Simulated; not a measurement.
## Electronic structure of PtS$_{2}$ in real space

Input

```
crystal:
  lattice:
    - [3.5234335528, 0.0, 0.0]
    - [-1.7617167764, 3.0513829653, 0.0]
    - [0.0, 0.0, 4.5849629109]
  atoms:
    - { symbol: Pt, position: [0.0, 0.0, 0.0] }
    - { symbol: S, position: [0.3333333333, 0.6666666667, 0.2587415406] }
    - { symbol: S, position: [0.6666666667, 0.3333333333, 0.7412584594] }
basis:
  ecutwfc: 420
kpoints:
  mp_grid: { grid: [12, 12, 8] }
hamiltonian:
  xc: pbe
  pseudopotentials: { kind: paw, paw: { folder: soft_1 } }
  dispersion: d3bj
scf:
  occupations: { method: gaussian, width: 0.03 }
output:
  forces: true
  stress: true
  eigenvalues: true
  write_density: true
  write_potential: true
  elf: true
  volumetric_format: npy
```

Run with:

```sh
dft run input.yaml --threads 1 --pin off --max-ram 2048MiB --backend cpu --events-out ev --progress --plain --runs-dir out
```

Below, planes, directions and counts refer to the conventional cell (a = 3.52 Å, b = 3.52 Å, c = 4.58 Å, α = 90.00°, β = 90.00°, γ = 120.00°).

Space group P-3m1; changed on purpose from its base cell (mode 4 frozen in at +0.000 Å, equal normal strain along x, y and z -0.0167); not relaxed (largest force 0.6 eV/Å); computed pressure about 8 GPa in this cell; PAW files of the earlier set (soft_1).

Computed with DFT PBE+D3(BJ), scalar-relativistic, plane waves, PAW.

The density is the valence pseudo-density of a PAW calculation; it isn't the true density close to the nuclei.

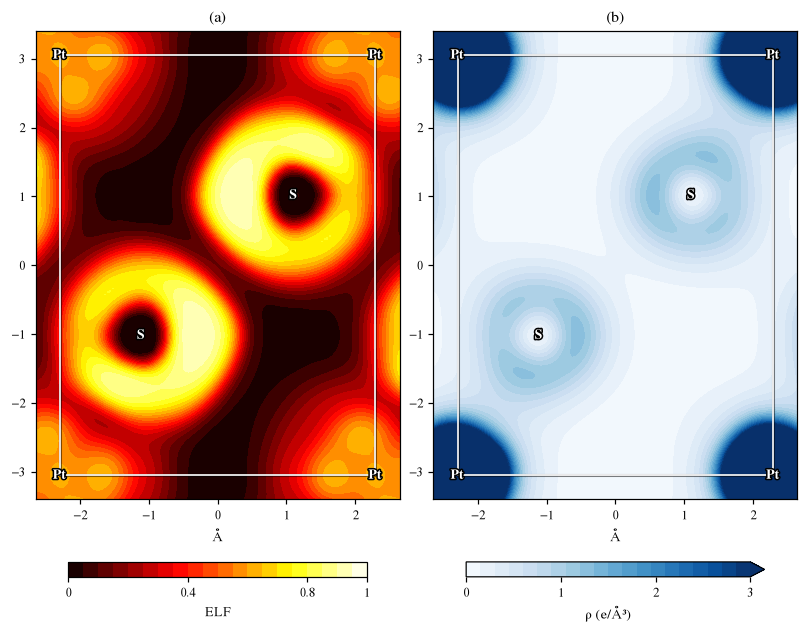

Figure 1. (a) electron localisation function; (b) valence charge density (pseudo) on the (110) plane of the conventional cell.

Interpret the plot.

Answer.
- The section cuts through Pt and S sites.
- Pt–S (2.35 Å): ρ is about 0.72 e/Å³ halfway; the ELF peaks at about 0.90 in the valence shell of S, 0.8 Å from its nucleus, and is about 0.45 at the midpoint.
- Between the atoms the lowest density in this plane is 0.03 e/Å³.
- The features right at Pt lie inside the PAW spheres, where the map follows smoothed inner orbitals and isn't to be read closely.

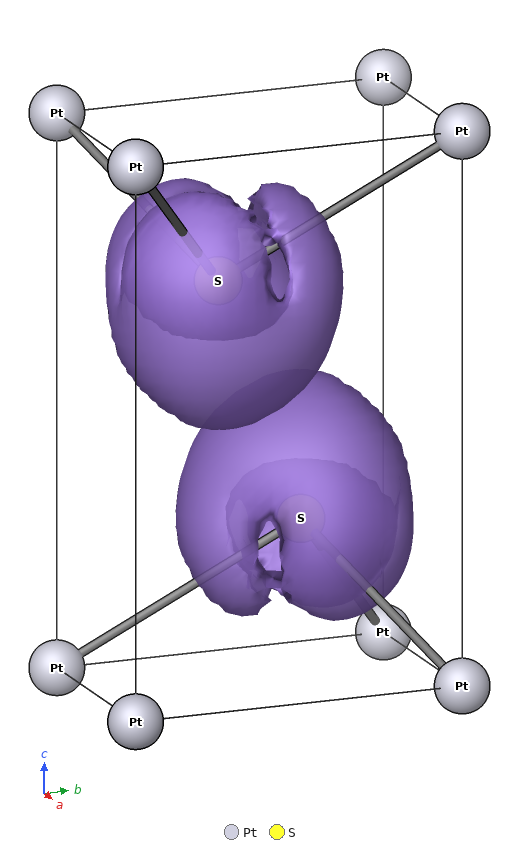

Figure 2. Isosurface of the ELF at 0.75 (purple), seen slightly off an axis. Only the valence region is drawn (cores and ρ < 0.01 e/Å³ removed). Sticks mark near contacts.

What do the ELF domains correspond to?

Answer. At this value the surface marks out two regions wrapped around S (the valence shell of each), counted in one cell of 3 atoms. Regions shared between cells count once.

Cost: the PBE+D3(BJ) single point behind this (3 atoms in its input) took 2.9 s of wall time on one thread of AMD EPYC 9R45 (Zen 5), with a peak memory of 0.44 GiB. The host was shared, so the time is rough. The program was a development build.
